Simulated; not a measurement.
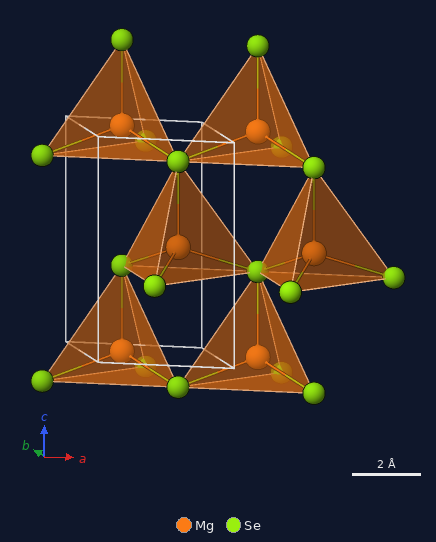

The input geometry (polyhedral view of the cell of the calculation, repeated 2 × 1 × 1, seen slightly off an axis; polyhedra are completed across the faces of the cell). An atom can appear more than once, as a periodic image.

**MgSe: phonon calculation**

System: MgSe (4 atoms in the cell).
Method: DFT, PBEsol, dispersion d3bj, plane waves, PAW, no spin polarisation.

The structure derives from a Materials Project entry.

## The input
```yaml
crystal:
  lattice:
    - [4.17688272632, 0.0, 0.0]
    - [-2.08844136316, 3.61728654962, 0.0]
    - [0.0, 0.0, 6.71618142319]
  atoms:
    - { symbol: Mg, position: [0.666666666667, 0.333333333333, 0.497599973238] }
    - { symbol: Mg, position: [0.333333333333, 0.666666666667, 0.997599973238] }
    - { symbol: Se, position: [0.666666666667, 0.333333333333, 0.877400026762] }
    - { symbol: Se, position: [0.333333333333, 0.666666666667, 0.377400026762] }
kpoints:
  mp_grid: { grid: [6, 6, 4] }
scf:
  occupations: { method: fixed }
hamiltonian:
  xc: pbesol
  pseudopotentials: { kind: paw }
  dispersion: d3bj
phonons:
  supercell: [1, 1, 1]
accuracy: medium
```

Hardware: 1 thread of Arm Neoverse V1, 24 GiB of memory available, shared host.

Launched with:
```bash
dft run input.yaml --threads 1 --pin off --max-ram 3072MiB --backend cpu --events-out ev --progress --plain --runs-dir out
```

## Log
```
Engine: dft, aarch64-unknown-linux-gnu
Pseudopotentials: kind: paw
Pseudopotential: Mg, paw, valence charge 10, recommended cutoff 420 eV (normal), Mg.paw
Pseudopotential: Se, paw, valence charge 16, recommended cutoff 420 eV (normal), Se.paw
Functional definition: PBEsol
  exchange = pbesol_x
  correlation = pbesol_c
Crystal: 4 atoms, lattice volume = 101.475 Å³
Basis set: ecut = 420 eV, 1985 PW (Γ), exchange–correlation on 60×60×90 points (8 copies of the dense FFT grid, shifted against one another)
Bands: 32, of which v1, the nominal top of the filled ones, is band 26 counted from 1 (25 counted from 0)
Symmetry: 12 space group operations
k-points: 21 of 144 (time reversal used)
Non-local potential: Mg, projectors of the file, l = 0: 3, l = 1: 2, l = 2: 1
Non-local potential: Se, projectors of the file, l = 0: 2, l = 1: 2, l = 2: 3, l = 3: 1
PAW form: soft (Blöchl's): semilocal exchange-correlation on the pseudo side does not see the compensation charge
PAW frozen core: Mg, regenerated for the run's functional, and the local potential with it (the file was generated under x = pbe(κ = 0.804, μ = 0.2195149727645171), c = pbe(β = 0.06672455060314922))
PAW frozen core: Se, regenerated for the run's functional, and the local potential with it (the file was generated under x = pbe(κ = 0.804, μ = 0.2195149727645171), c = pbe(β = 0.06672455060314922))
PAW one-centre angular grid: Mg, 110 points (default); XC on 64 Gauss nodes
PAW one-centre angular grid: Se, 590 points (default); XC on 64 Gauss nodes
Initial density: superposition of atomic densities (neutral atoms: chi_scale 0, normalization atom), corrected by the library's trained network
Initial wavefunctions: pseudopotential atomic-orbital guess
Functional: x = pbesol(κ = 0.804, μ = 0.12345679012345678), c = pbesol(β = 0.046)
SCF iter   1: F=—  HF=-14678.438081 eV  |F-HF|=—  |Δ(HF+E_count)|=         —  Δρ=2.04e-3  dr2=5.92e-3  ethr=1.77e-3  ⟨swp⟩=4.9  Hψ=2433  notcnv=0  defer=78
preconditioner: auto → Resta (q_TF=auto, 2.441 Å⁻¹)  ε∞=3.1  [insulator: Δε(μ)=2.635 eV  Ē_g=10.088 eV  n_scr=22 (ndim 8)  ℏωp=14.7 eV  f_vac=0.106  ε∞_Penn≈3.1]
SCF iter   2: F=—  HF=-14678.434968 eV  |F-HF|=—  |Δ(HF+E_count)|=   3.11e-3  Δρ=1.13e-3  dr2=1.61e-3  ethr=1.14e-5  ⟨swp⟩=2.3  Hψ=1177  notcnv=0  defer=83
SCF iter   3: F=—  HF=-14678.434813 eV  |F-HF|=—  |Δ(HF+E_count)|=   1.55e-4  Δρ=3.27e-4  dr2=1.38e-4  ethr=3.10e-6  ⟨swp⟩=2.0  Hψ=971  notcnv=0  defer=83
SCF iter   4: F=—  HF=-14678.434852 eV  |F-HF|=—  |Δ(HF+E_count)|=   3.87e-5  Δρ=9.86e-5  dr2=1.29e-5  ethr=2.65e-7  ⟨swp⟩=2.4  Hψ=939  notcnv=0  defer=70
SCF iter   5: F=—  HF=-14678.434875 eV  |F-HF|=—  |Δ(HF+E_count)|=   2.30e-5  Δρ=2.66e-5  dr2=9.77e-7  ethr=2.49e-8  ⟨swp⟩=2.4  Hψ=918  notcnv=0  defer=39
SCF iter   6: F=—  HF=-14678.434878 eV  |F-HF|=—  |Δ(HF+E_count)|=   3.07e-6  Δρ=7.53e-6  dr2=6.77e-8  ethr=1.88e-9  ⟨swp⟩=2.0  Hψ=1140  notcnv=0  defer=39
SCF iter   7: F=—  HF=-14678.434878 eV  |F-HF|=—  |Δ(HF+E_count)|=   9.49e-8  Δρ=3.21e-6  dr2=8.11e-9  ethr=1.30e-10  ⟨swp⟩=2.0  Hψ=1180  notcnv=0  defer=39
SCF iter   8: F=—  HF=-14678.434878 eV  |F-HF|=—  |Δ(HF+E_count)|=   5.51e-9  Δρ=5.88e-7  dr2=4.86e-10  ethr=1.56e-11  ⟨swp⟩=2.0  Hψ=1180  notcnv=0  defer=39
SCF iter   9: F=-14678.434878 eV  HF=-14678.434878 eV  |F-HF|=1.09e-11  |Δ(HF+E_count)|=  5.89e-10  Δρ=1.03e-7  dr2=1.51e-11  ethr=1.00e-12  ⟨swp⟩=10.7  Hψ=3646  notcnv=0
SCF 1 converged in 9 iterations: F = -14678.434878 eV  dr2 = 1.51e-11
  greatest PAW one-centre occupation: 1.000 electrons in one spin orbital (limit 2), on the Mg atom at site 1 (counted from 0), in its partial waves of l = 0
Symmetry: 2 space group operations
k-points: 47 of 144 (time reversal used)
Initial density: handed on by an earlier stage of this run
Initial wavefunctions: those handed on with the density
iter 1 solved again at ethr=1.64e-8 eV; its pass at ethr=3.10e-3 eV (dr2=8.52e-6 eV) is discarded
SCF iter   1: F=—  HF=-14678.434850 eV  |F-HF|=—  |Δ(HF+E_count)|=         —  Δρ=1.23e-4  dr2=7.60e-6  ethr=1.64e-8  ⟨swp⟩=2.0  Hψ=6000  notcnv=0  defer=84
preconditioner: auto → Resta (q_TF=auto, 2.441 Å⁻¹)  ε∞=3.1  [insulator: Δε(μ)=2.648 eV  Ē_g=10.102 eV  n_scr=22 (ndim 8)  ℏωp=14.7 eV  f_vac=0.095  ε∞_Penn≈3.1]
SCF iter   2: F=—  HF=-14678.434859 eV  |F-HF|=—  |Δ(HF+E_count)|=   9.24e-6  Δρ=6.18e-5  dr2=2.13e-6  ethr=1.46e-8  ⟨swp⟩=2.4  Hψ=2061  notcnv=0  defer=81
SCF iter   3: F=—  HF=-14678.434862 eV  |F-HF|=—  |Δ(HF+E_count)|=   2.89e-6  Δρ=6.91e-6  dr2=5.24e-8  ethr=4.10e-9  ⟨swp⟩=2.0  Hψ=2547  notcnv=0  defer=81
SCF iter   4: F=—  HF=-14678.434862 eV  |F-HF|=—  |Δ(HF+E_count)|=   9.92e-9  Δρ=1.54e-6  dr2=2.32e-9  ethr=1.01e-10  ⟨swp⟩=2.0  Hψ=2475  notcnv=0  defer=81
SCF iter   5: F=—  HF=-14678.434862 eV  |F-HF|=—  |Δ(HF+E_count)|=   1.17e-9  Δρ=6.33e-7  dr2=4.37e-10  ethr=4.47e-12  ⟨swp⟩=2.0  Hψ=2645  notcnv=0  defer=81
SCF iter   6: F=—  HF=-14678.434862 eV  |F-HF|=—  |Δ(HF+E_count)|=  2.46e-10  Δρ=2.26e-7  dr2=5.82e-11  ethr=1.00e-12  ⟨swp⟩=2.0  Hψ=2550  notcnv=0  defer=81
SCF iter   7: F=-14678.434862 eV  HF=-14678.434862 eV  |F-HF|=7.28e-12  |Δ(HF+E_count)|=  3.46e-11  Δρ=6.51e-8  dr2=5.82e-12  ethr=1.00e-12  ⟨swp⟩=4.2  Hψ=6793  notcnv=0
SCF 2 converged in 7 iterations: F = -14678.434862 eV  dr2 = 5.82e-12
  greatest PAW one-centre occupation: 1.000 electrons in one spin orbital (limit 2), on the Mg atom at site 0 (counted from 0), in its partial waves of l = 0
iter 1 solved again at ethr=6.43e-12 eV; its pass at ethr=3.10e-3 eV (dr2=3.35e-9 eV) is discarded
SCF iter   1: F=—  HF=-14678.434845 eV  |F-HF|=—  |Δ(HF+E_count)|=         —  Δρ=2.72e-6  dr2=4.09e-9  ethr=6.43e-12  ⟨swp⟩=2.1  Hψ=6034  notcnv=0  defer=82
preconditioner: auto → Resta (q_TF=auto, 2.441 Å⁻¹)  ε∞=3.1  [insulator: Δε(μ)=2.650 eV  Ē_g=10.102 eV  n_scr=22 (ndim 8)  ℏωp=14.7 eV  f_vac=0.096  ε∞_Penn≈3.1]
SCF iter   2: F=—  HF=-14678.434856 eV  |F-HF|=—  |Δ(HF+E_count)|=   1.16e-5  Δρ=1.35e-6  dr2=1.29e-9  ethr=6.43e-12  ⟨swp⟩=3.0  Hψ=3272  notcnv=0  defer=82
SCF iter   3: F=—  HF=-14678.434856 eV  |F-HF|=—  |Δ(HF+E_count)|=  2.36e-11  Δρ=9.54e-7  dr2=4.81e-10  ethr=2.47e-12  ⟨swp⟩=1.3  Hψ=1444  notcnv=0  defer=82
SCF iter   4: F=—  HF=-14678.434856 eV  |F-HF|=—  |Δ(HF+E_count)|=  1.24e-10  Δρ=1.19e-7  dr2=9.64e-12  ethr=1.00e-12  ⟨swp⟩=2.3  Hψ=2044  notcnv=0  defer=82
SCF iter   5: F=-14678.434856 eV  HF=-14678.434856 eV  |F-HF|=7.28e-12  |Δ(HF+E_count)|=  1.82e-12  Δρ=5.30e-8  dr2=2.55e-12  ethr=1.00e-12  ⟨swp⟩=5.0  Hψ=6363  notcnv=0
SCF 3 converged in 5 iterations: F = -14678.434856 eV  dr2 = 2.55e-12
iter 1 solved again at ethr=1.46e-8 eV; its pass at ethr=3.10e-3 eV (dr2=7.59e-6 eV) is discarded
SCF iter   1: F=—  HF=-14678.434850 eV  |F-HF|=—  |Δ(HF+E_count)|=         —  Δρ=1.53e-4  dr2=1.57e-5  ethr=1.46e-8  ⟨swp⟩=3.0  Hψ=5819  notcnv=0  defer=94
SCF iter   2: F=—  HF=-14678.434858 eV  |F-HF|=—  |Δ(HF+E_count)|=   7.86e-6  Δρ=7.80e-5  dr2=3.68e-6  ethr=1.46e-8  ⟨swp⟩=2.0  Hψ=2016  notcnv=0  defer=81
SCF iter   3: F=—  HF=-14678.434857 eV  |F-HF|=—  |Δ(HF+E_count)|=   6.08e-7  Δρ=7.22e-6  dr2=4.42e-8  ethr=7.07e-9  ⟨swp⟩=2.0  Hψ=2166  notcnv=0  defer=81
SCF iter   4: F=—  HF=-14678.434857 eV  |F-HF|=—  |Δ(HF+E_count)|=   3.17e-8  Δρ=1.85e-6  dr2=5.90e-9  ethr=8.50e-11  ⟨swp⟩=2.5  Hψ=2539  notcnv=0  defer=81
SCF iter   5: F=—  HF=-14678.434857 eV  |F-HF|=—  |Δ(HF+E_count)|=   1.93e-9  Δρ=7.57e-7  dr2=1.16e-9  ethr=1.14e-11  ⟨swp⟩=2.0  Hψ=2551  notcnv=0  defer=81
SCF iter   6: F=—  HF=-14678.434857 eV  |F-HF|=—  |Δ(HF+E_count)|=  3.15e-10  Δρ=2.63e-7  dr2=1.24e-10  ethr=2.22e-12  ⟨swp⟩=2.0  Hψ=2551  notcnv=0  defer=81
SCF iter   7: F=-14678.434857 eV  HF=-14678.434857 eV  |F-HF|=3.64e-12  |Δ(HF+E_count)|=  8.55e-11  Δρ=5.43e-8  dr2=4.22e-12  ethr=1.00e-12  ⟨swp⟩=4.9  Hψ=7081  notcnv=0
SCF 4 converged in 7 iterations: F = -14678.434857 eV  dr2 = 4.22e-12
iter 1 solved again at ethr=8.46e-12 eV; its pass at ethr=3.10e-3 eV (dr2=4.40e-9 eV) is discarded
SCF iter   1: F=—  HF=-14678.434851 eV  |F-HF|=—  |Δ(HF+E_count)|=         —  Δρ=2.80e-6  dr2=4.67e-9  ethr=8.46e-12  ⟨swp⟩=3.0  Hψ=6186  notcnv=0  defer=82
preconditioner: auto → Resta (q_TF=auto, 2.441 Å⁻¹)  ε∞=3.1  [insulator: Δε(μ)=2.648 eV  Ē_g=10.102 eV  n_scr=22 (ndim 8)  ℏωp=14.7 eV  f_vac=0.096  ε∞_Penn≈3.1]
SCF iter   2: F=—  HF=-14678.434863 eV  |F-HF|=—  |Δ(HF+E_count)|=   1.15e-5  Δρ=1.20e-6  dr2=1.26e-9  ethr=8.46e-12  ⟨swp⟩=3.0  Hψ=3269  notcnv=0  defer=82
SCF iter   3: F=—  HF=-14678.434863 eV  |F-HF|=—  |Δ(HF+E_count)|=  1.64e-11  Δρ=8.36e-7  dr2=4.59e-10  ethr=2.43e-12  ⟨swp⟩=1.9  Hψ=1488  notcnv=0  defer=82
SCF iter   4: F=—  HF=-14678.434863 eV  |F-HF|=—  |Δ(HF+E_count)|=  1.64e-10  Δρ=9.68e-8  dr2=1.18e-11  ethr=1.00e-12  ⟨swp⟩=2.0  Hψ=1736  notcnv=0  defer=82
SCF iter   5: F=-14678.434863 eV  HF=-14678.434863 eV  |F-HF|=1.82e-12  |Δ(HF+E_count)|=    0.00e0  Δρ=6.93e-8  dr2=3.95e-12  ethr=1.00e-12  ⟨swp⟩=5.0  Hψ=6415  notcnv=0
SCF 5 converged in 5 iterations: F = -14678.434863 eV  dr2 = 3.95e-12
SCF converged after 9 iterations
Free energy (F): -14678.434878 eV
Harris-Foulkes:  -14678.434878 eV  (|F-HF|=1.09e-11)
Internal energy: -14678.434878 eV  (E = F + TS)
E sigma→0 (E₀):  -14678.434878 eV
Fermi energy:    4.497577 eV
--- Per-component energies (eV) ---
  E_band       = -1530.860613
  E_kinetic    = 392.841880
  E_local      = -8746.051579  (includes V_loc(G=0)·N_el)
  E_nonlocal   = -995.287609
  E_hartree    = 3852.909219
  E_xc         = -266.155915
  E_vxc        = -273.414502  (∫ρ·V_xc dr)
  E_paw        = -4296.546836  (= ΣΔE_a)
  E_vpaw       = 385.234091  (= ΣTr[D̂ρ^β])
  E_aug_tail   = -0.001199  (compensation charges beyond the density's cutoff)
  E_ewald      = -4621.217553
  E_disp       = -1.059913  (pairwise vdW)
  E_core_change = 2.134625  (= ΣΔE_core)
  E_smearing   = -0.000000  (= −TS)
  E_closure    = -0.000000  (closes the sum)
  Σ components = -14678.434878   (vs F -14678.434878, Δ=0.00e0)
--- Forces (eV/Å), atoms counted from 1 ---
  atom   1  Mg     0.00000000     0.00000000    -0.00187802
  atom   2  Mg     0.00000000    -0.00000000    -0.00187802
  atom   3  Se    -0.00000000     0.00000000     0.00187990
  atom   4  Se     0.00000000    -0.00000000     0.00187990
  max |Σ_I F_I| component: 3.76e-6 eV/Å
--- Band table (eV; the first three rows and the last of 21) ---
  k-point 0: bands = ["-69.5050", "-69.5050", "-41.1676", "-41.1676", "-41.1675", "-41.1675", "-41.1666", "-41.1662", "-41.1621", "-41.1621", "-41.1619", "-41.1619", "-36.4514", "-36.4492", "-36.4476", "-36.4476", "-36.4472", "-36.4472", "-7.3453", "-6.7024", "1.0643", "3.9345", "3.9345", "4.4006", "4.4006", "4.4976", "7.1468", "8.3869", "11.2686", "11.2686", "11.9111", "12.3365"]
  k-point 1: bands = ["-69.5050", "-69.5050", "-41.1675", "-41.1675", "-41.1675", "-41.1675", "-41.1665", "-41.1663", "-41.1620", "-41.1620", "-41.1620", "-41.1620", "-36.4511", "-36.4495", "-36.4475", "-36.4475", "-36.4472", "-36.4472", "-7.2620", "-6.8095", "1.4203", "3.6588", "3.9982", "3.9982", "4.3274", "4.3274", "7.9449", "8.5332", "11.2505", "11.2505", "11.5126", "11.9613"]
  k-point 2: bands = ["-69.5050", "-69.5050", "-41.1675", "-41.1675", "-41.1675", "-41.1675", "-41.1664", "-41.1664", "-41.1620", "-41.1620", "-41.1620", "-41.1620", "-36.4503", "-36.4503", "-36.4474", "-36.4474", "-36.4474", "-36.4474", "-7.0475", "-7.0475", "2.3786", "2.3786", "4.1580", "4.1580", "4.1580", "4.1580", "8.6813", "8.6813", "11.4528", "11.4528", "11.4528", "11.4528"]
  k-point 20: bands = ["-69.5050", "-69.5050", "-41.1673", "-41.1673", "-41.1671", "-41.1671", "-41.1663", "-41.1663", "-41.1620", "-41.1620", "-41.1620", "-41.1620", "-36.4504", "-36.4504", "-36.4485", "-36.4485", "-36.4483", "-36.4483", "-6.5798", "-6.5798", "1.4913", "1.4913", "2.3769", "2.3769", "3.9082", "3.9082", "9.4905", "9.4905", "10.3861", "10.3861", "12.4281", "12.4281"]
--- Phonons: 4 displaced members + reference (amplitude 0.0025 Å, Σ member SCF iterations 24) ---
  symmetry images taken by strict's conditions (phonons.symmetry_images: auto; settled by no image being taken that strict refuses)
  ASR residual: 2.947e-4 → 0.000e0 eV/Å²; symmetrization residual: 1.198e-4 eV/Å²
  pairwise dispersion correction: d3bj (s6 = 1.0, s8 = 2.9491, a1 = 0.4466, a2_bohr = 6.1742), with the weights of each atom's references fixed at the reference crystal's, and the forces and stress that the weights' published response gives there kept as a pressure on the atom's counted neighbours (hamiltonian.dispersion)
  largest component of a force at the reference: 1.9e-3 eV/Å
  ASR residual per site (eV/Å²): 2.95e-4 2.95e-4 2.75e-4 2.75e-4
  Γ frequencies (cm⁻¹): 0.00 0.00 0.00 50.82 50.82 163.20 271.72 282.29 282.29 285.52 285.52 299.59
  density of states and harmonic sums: on the 17×17×9 q-mesh, interpolated from the force constants of a 1×1×1 supercell (no non-analytic term)
  largest difference from the sums on the solved wave vectors: F 4.15e-1 eV, S 6.74e-4 and C_V 2.58e-4 eV/K
  zero-point energy: 0.142061 eV/cell   skipped modes (ω ≤ 0): 3   left out of the sums: 9.61e-5 of the cell's modes: C_V's classical limit lies that fraction below 3 k_B per atom; for a crystal, a wire or a layer, F and S can be off by more, and a phonons.interpolated_qmesh denser along its periods is the remedy for the sampling
```

## Summary

```json
{"quantity": "outcome", "value": "converged"}
{"quantity": "space group (tolerance 0.01 Å)", "value": "P6₃mc (186)"}
{"quantity": "electrons treated", "value": "52"}
{"quantity": "free energy", "value": "−14678.4349 eV"}
{"quantity": "Fermi energy", "value": "4.498 eV"}
{"quantity": "gap on the k-point mesh", "value": "2.65 eV"}
{"quantity": "largest force (length of the vector)", "value": "0.002 eV/Å"}
{"quantity": "wall time", "value": "49 s"}
{"quantity": "peak memory", "value": "0.4 GiB"}
```

## Notes

Settings chosen away from the usual ones: hamiltonian.dispersion = "d3bj", accuracy = "medium".
